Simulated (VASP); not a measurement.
# What spin-orbit coupling changes in LaN, part 4 of 4

What does spin-orbit coupling change in LaN, and what does it cost? All runs use r2SCAN. The start is a computed cell from the Materials Project.

VASP 6.6.1, plane waves and PAW; the level of theory is named at each step.

So far. Step 6 (Total and projected DOS (r2SCAN + SOC)): The gap on this mesh is 1.46 eV. In the top eV of the valence band the largest shares in the PAW spheres are N p 43 %, La d 8 % and La p 8 %; in the lowest eV of the conduction band, La d 23 %, La f 15 % and N p 7 %. The rest lies in smaller channels or between the spheres. Step 7 (Full relaxation (r2SCAN)): It ends with a largest force of 0.001 eV/Å and a pressure of 0.00 GPa.

## Step 8: Relaxing cell and atoms (r2SCAN + SOC)

This step: r2SCAN, spin-orbit coupling; plane waves and PAW (La, N) (VASP 6.6.1).

The same relaxation with spinors and spin-orbit coupling.

Contents of INCAR:

```
SYSTEM = LaN
PREC = Accurate
ENCUT = 520
EDIFF = 1E-06
NELM = 100
ISMEAR = -1
SIGMA = 0.05
LREAL = .FALSE.
ALGO = Normal
METAGGA = R2SCAN
LASPH = .TRUE.
LNONCOLLINEAR = .TRUE.
MAGMOM = 0 0 0 0 0 0 0 0 0 0 0 0
NBANDS = 44
GGA_COMPAT = .FALSE.
LSORBIT = .TRUE.
LMAXMIX = 6
LORBIT = 11
LWAVE = .FALSE.
LCHARG = .FALSE.
KPAR = 4
IBRION = 2
NSW = 60
ISIF = 3
EDIFFG = -0.01
```

Contents of POSCAR:

```
LaN
1.0
    4.1362225310      0.0000000000      0.0000000000
   -2.0681112655      3.5820737876      0.0000000000
    0.0000000000      0.0000000000      5.9225931000
La N
2 2
Direct
    0.3333333300      0.6666666700      0.9975476600
    0.6666666700      0.3333333300      0.4975476600
    0.3333333300      0.6666666700      0.4124523400
    0.6666666700      0.3333333300      0.9124523400
```

Contents of KPOINTS:

```
Automatic mesh
0
Gamma
6 6 4
0 0 0
```

PAW data sets: La and N (PBE family, release 64).

On the command line:

```
$ mpirun -np 4 vasp_ncl
```

Output:

```text
[... set-up lines as in an earlier step ...]
 entering main loop
       N       E                     dE             d eps       ncg     rms          rms(c)
[... 16 cycles as in an earlier step ...]
   1 F= -.84536737E+02 E0= -.84536737E+02  d E =-.845367E+02  mag=    -0.0000    -0.0000    -0.0000
 curvature:   0.00 expect dE= 0.000E+00 dE for cont linesearch  0.000E+00
 trial: gam= 0.00000 g(F)=  0.601E-04 g(S)=  0.326E-03 ort = 0.000E+00 (trialstep = 0.100E+01)
 search vector abs. value=  0.386E-03
 bond charge predicted
       N       E                     dE             d eps       ncg     rms          rms(c)
DAV:   1    -0.845379934404E+02   -0.12567E-02   -0.61186E-02  4004   0.242E+00    0.222E-01
DAV:   2    -0.845370667578E+02    0.92668E-03   -0.44212E-03  4456   0.744E-01    0.895E-02
DAV:   3    -0.845368207980E+02    0.24596E-03   -0.78617E-04  4312   0.371E-01    0.248E-02
DAV:   4    -0.845368168649E+02    0.39331E-05   -0.15942E-04  4576   0.126E-01    0.136E-02
DAV:   5    -0.845368191082E+02   -0.22434E-05   -0.27737E-05  4828   0.504E-02    0.662E-03
DAV:   6    -0.845368214953E+02   -0.23871E-05   -0.57553E-06  4000   0.322E-02    0.347E-03
DAV:   7    -0.845368254863E+02   -0.39910E-05   -0.12799E-05  3736   0.330E-02    0.300E-03
DAV:   8    -0.845368244887E+02    0.99761E-06   -0.10646E-05  3668   0.336E-02    0.909E-04
DAV:   9    -0.845368250680E+02   -0.57931E-06   -0.58751E-07  2336   0.142E-02
   2 F= -.84536825E+02 E0= -.84536825E+02  d E =-.883553E-04  mag=     0.0000     0.0000     0.0000
[...]
3 F= -.84536858E+02 E0= -.84536858E+02  d E =-.121697E-03  mag=     0.0000    -0.0000     0.0000
[...]
4 F= -.84536973E+02 E0= -.84536973E+02  d E =-.114905E-03  mag=     0.0000    -0.0000    -0.0000
 ZBRENT: can't locate minimum, use default step
 trial-energy change:   -0.000115  1 .order   -0.000113   -0.000122   -0.000105
 step:   3.7179(harm=  6.7192)  dis= 0.00454  next Energy=   -84.537298 (dE=-0.440E-03)
 bond charge predicted
       N       E                     dE             d eps       ncg     rms          rms(c)
DAV:   1    -0.845604204410E+02   -0.23448E-01   -0.41588E-01  4180   0.821E+00    0.402E-01
DAV:   2    -0.845356622299E+02    0.24758E-01   -0.18602E-01  4312   0.540E+00    0.108E-01
DAV:   3    -0.845368072800E+02   -0.11451E-02   -0.12654E-02  4752   0.109E+00    0.966E-02
DAV:   4    -0.845370938546E+02   -0.28657E-03   -0.17590E-03  4856   0.437E-01    0.838E-02
DAV:   5    -0.845372997728E+02   -0.20592E-03   -0.10121E-03  4896   0.260E-01    0.477E-02
DAV:   6    -0.845372522051E+02    0.47568E-04   -0.28916E-04  4928   0.149E-01    0.170E-02
DAV:   7    -0.845371900126E+02    0.62193E-04   -0.46111E-05  4608   0.939E-02    0.572E-03
DAV:   8    -0.845371904931E+02   -0.48058E-06   -0.10109E-05  3416   0.311E-02    0.205E-03
DAV:   9    -0.845371905221E+02   -0.28929E-07   -0.21741E-06  2760   0.199E-02
   5 F= -.84537191E+02 E0= -.84537191E+02  d E =-.332113E-03  mag=     0.0000     0.0000    -0.0000
 curvature:  -3.22 expect dE=-0.208E-03 dE for cont linesearch -0.128E-03
 trial: gam=-0.09900 g(F)=  0.104E-04 g(S)=  0.542E-04 ort = 0.825E-04 (trialstep = 0.149E+01)
 search vector abs. value=  0.499E-04
 reached required accuracy - stopping structural energy minimisation
```

Elapsed: 11 min, on 4 MPI ranks of Intel Xeon 6975P-C (Granite Rapids), shared host; peak memory 2.3 GiB; 38 min of CPU time.

OUTCAR, selected parts (step 8):

```text
   NELECT =      32.0000    total number of electrons

 E-fermi :   7.0834

 k-point     1 :       0.0000    0.0000    0.0000
  band No.  band energies     occupation
    ...
     28       4.5660      1.00000
     29       4.7691      1.00000
     30       4.7691      1.00000
     31       5.8425      1.00000
     32       5.8425      1.00000
     33       7.7897      0.00000
     34       7.7897      0.00000
     35       9.4842      0.00000
     36       9.4842      0.00000
     37       9.4896      0.00000
    ...

  Total        0.0380607      0.0380607     -0.0399674     -0.0000000      0.0000000     -0.0000000
  in kB        0.6967526      0.6967526     -0.7316566     -0.0000000      0.0000000     -0.0000000
  external PRESSURE =       0.2206162 kB  Pullay stress =       0.0000000 kB

 POSITION                                       TOTAL-FORCE (eV/Angst)
 -----------------------------------------------------------------------------------
     -0.00000      2.38901      5.88273        -0.000000     -0.000000     -0.007329
      2.06894      1.19451      2.93159        -0.000000      0.000000     -0.007329
     -0.00000      2.38901      2.43949        -0.000000     -0.000000      0.007329
      2.06894      1.19451      5.39064         0.000000     -0.000000      0.007329
 -----------------------------------------------------------------------------------
    total drift:                               -0.000031      0.000018      0.006528

  FREE ENERGIE OF THE ION-ELECTRON SYSTEM (eV)
  ---------------------------------------------------
  free  energy   TOTEN  =       -84.5371905221 eV

  energy  without entropy=      -84.5371905060  energy(sigma->0) =      -84.53719051

 Spin-Orbit-Coupling matrix elements
 Ion:    1  E_soc:     -0.5555770
 Ion:    2  E_soc:     -0.5555770
 Ion:    3  E_soc:     -0.0002145
 Ion:    4  E_soc:     -0.0002145

 magnetization (x)
# of ion       s       p       d       f       tot
--------------------------------------------------
    1        0.000   0.000  -0.000   0.000   0.000
    2       -0.000  -0.000   0.000  -0.000  -0.000
    3        0.000   0.000   0.000   0.000   0.000
    4       -0.000   0.000   0.000   0.000   0.000
--------------------------------------------------
tot          0.000   0.000   0.000  -0.000   0.000

 magnetization (z)
# of ion       s       p       d       f       tot
--------------------------------------------------
    1        0.000  -0.000   0.000   0.000   0.000
    2       -0.000   0.000   0.000   0.000   0.000
    3        0.000   0.000   0.000   0.000   0.000
    4       -0.000   0.000   0.000   0.000   0.000
--------------------------------------------------
tot          0.000   0.000   0.000   0.000   0.000

[... 10 parts as in an earlier step ...]

[... 9 further parts left out ...]
```

Relaxation path:

| step | energy less that of the first step (eV) | largest force (eV/Å) | pressure (GPa) | volume (Å³) |
| --- | --- | --- | --- | --- |
| 1 | 0.0000 | 0.0176 | -0.17 | 87.75 |
| 2 | -0.0001 | 0.0204 | 0.16 | 87.46 |
| 3 | -0.0001 | 0.0197 | 0.05 | 87.56 |
| 4 | -0.0002 | 0.0155 | 0.04 | 87.55 |
| 5 | -0.0005 | 0.0073 | 0.02 | 87.52 |

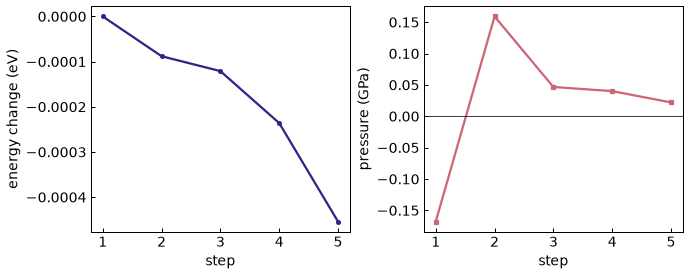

Energy and pressure along the relaxation.

| conventional cell, symmetrised | before | after | change |
| --- | --- | --- | --- |
| a (Å) | 4.136 | 4.138 | +0.0 % |
| b (Å) | 4.136 | 4.138 | +0.0 % |
| c (Å) | 5.923 | 5.902 | -0.3 % |
| volume (Å³/atom) | 21.94 | 21.88 | -0.3 % |

The relaxed structure:

```cif
data_structure
_symmetry_space_group_name_H-M 'P 1'
_symmetry_Int_Tables_number 1
_cell_length_a 4.1379
_cell_length_b 4.1379
_cell_length_c 5.9023
_cell_angle_alpha 90.000
_cell_angle_beta 90.000
_cell_angle_gamma 120.000
_cell_volume 87.52
loop_
_atom_site_label
_atom_site_type_symbol
_atom_site_fract_x
_atom_site_fract_y
_atom_site_fract_z
_atom_site_occupancy
La1 La 0.33333 0.66667 0.99669 1
La2 La 0.66667 0.33333 0.49669 1
N3 N 0.33333 0.66667 0.41331 1
N4 N 0.66667 0.33333 0.91331 1
```

This step gave:

* bands: 44
* irreducible k-points: 28
* free energy (TOTEN): -84.5372 eV
* Fermi energy: 7.083 eV
* pressure: 0.02206 GPa
* SCF cycles over all ionic steps: 47
* gap on the k-mesh: 1.454 eV
* least direct gap on the k-mesh: 1.794 eV

On-site spin-orbit energy by atom:

| atom | on-site spin-orbit energy (eV) |
| --- | --- |
| La1 | -0.556 |
| La2 | -0.556 |
| N3 | 0.000 |
| N4 | 0.000 |

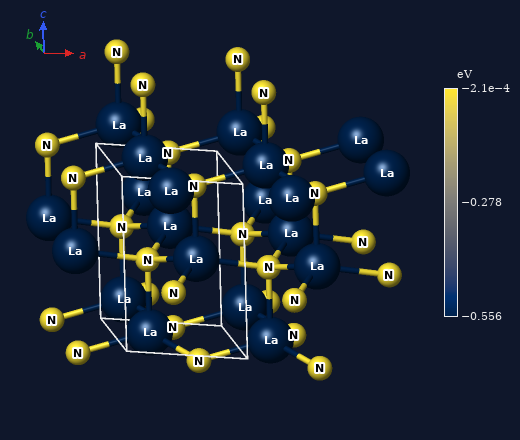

Atoms coloured by on-site spin-orbit energy. 2×2×1 cells are drawn. Some periodic images of atoms are drawn too.

The cell ends at 21.88 Å³/atom, +0.1 % from the run without the coupling. The run took 3.6 times the core time, with 44 spinor bands against 22.

## Step 9: Side by side

| quantity | without | with spin-orbit coupling |
| --- | --- | --- |
| gap (eV) | 1.466 | 1.453 |
| core minutes, bands | 8.1 | 57 |
| core minutes, DOS | 2.3 | 13 |
| relaxed volume (Å³/atom) | 21.85 | 21.88 |
| core minutes, relaxation | 12 | 42 |

## Step 10: Summary of results

| Property | Result |
| --- | --- |
| gap (eV), without → with | 1.466 → 1.453 |
| relaxed volume (Å³/atom), without → with | 21.85 → 21.88 |

Spin-orbit coupling moves the gap of LaN from 1.47 to 1.45 eV. The relaxed volume moves by +0.1 %. The spinor runs cost 3.6 to 7.1 times as much, on a shared host. Semilocal functionals usually underestimate gaps.

[Lines on the potential files, build, host, timing and source positions are cut from VASP's logs without a mark.]

[Logs are printed without paths, hosts, clocks, repeated set-up lines and the standing remarks that a program may print on its own settings, such as how far it seeks lower states.]

[Hosts, paths, dates, database ids (printed as entryN), source tags and the programs' standing remarks are cut or masked in the printed files.]

[A measured line is paired with the nearest computed mode of its activity, which favours agreement.]

[In band tables of VASP the shares of atoms and orbitals are scaled to a sum of 1 inside the atoms' spheres.]
